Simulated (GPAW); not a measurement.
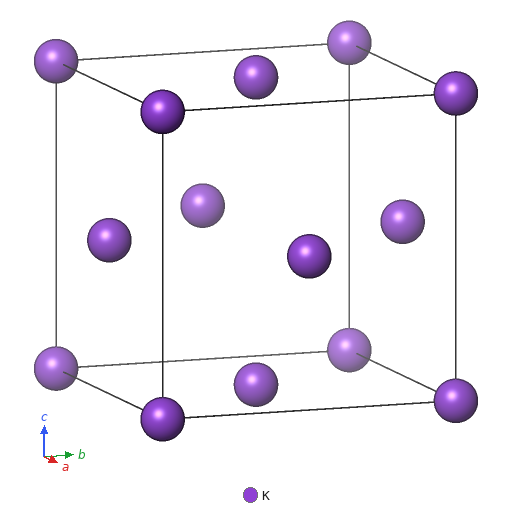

System: K, space group Fm-3m (No. 225). The picture shows the conventional cell.

Starting cell:
```xyz
1
Lattice="0.0000 3.3919 3.3919 3.3919 0.0000 3.3919 3.3919 3.3919 0.0000" Properties=species:S:1:pos:R:3 pbc="T T T"
K     0.0000    0.0000    0.0000
```

Method: PAW DFT in plane waves, on a grid or in atomic orbitals, no spin polarisation; energies at scaled volumes of the given cell, shape and fractions fixed, counted from the fit's minimum, third-order Birch-Murnaghan fit (GPAW 26.7.0). Level: PBE.

k mesh 7×7×7; occupations Fermi–Dirac; smearing width 0.05 eV; potentials GPAW PAW data sets (gpaw data 1.2.1); wave cutoff 600 eV; program settings basis pw.

Predict the energy and pressure against volume. The volume takes the values 73.36, 74.92, 76.48, 78.05, 79.61, 81.17, 82.73 Å³/atom.

A third-order Birch–Murnaghan fit gives V0 = 73.56 Å³/atom, B0 = 3.8 GPa and B′ = 4.8. The energy rises from 0.01 meV/atom at volume 73.36 Å³/atom to 10.78 meV/atom at 82.73 Å³/atom. The pressure falls from 0.00 GPa at volume 73.36 Å³/atom to −0.35 GPa at 82.73 Å³/atom.

```tsv
volume (Å³/atom)	energy (meV/atom)	pressure (GPa)
73.36	0.01	0.00
74.92	0.29	-0.07
76.48	1.26	-0.14
78.05	2.91	-0.20
79.61	5.04	-0.25
81.17	7.68	-0.30
82.73	10.78	-0.35
```

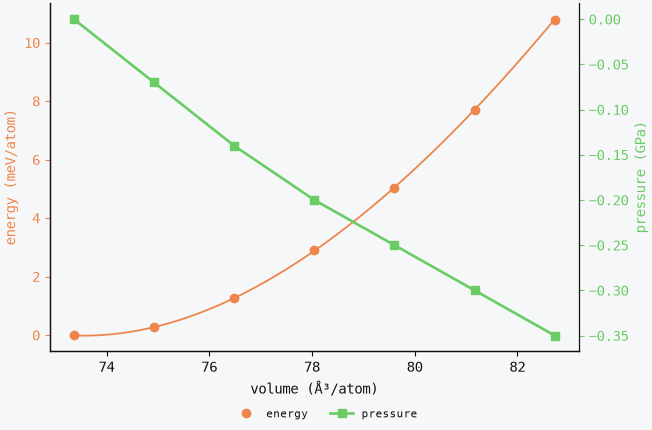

Limits of the calculation: the fit and the printed pressures don't fully agree, or the minimum lies near the end of the range.

Cost: the PBE equation of state behind this took 57 s (wall time) on one thread of Arm Neoverse V2. The host was shared, so the time is rough.
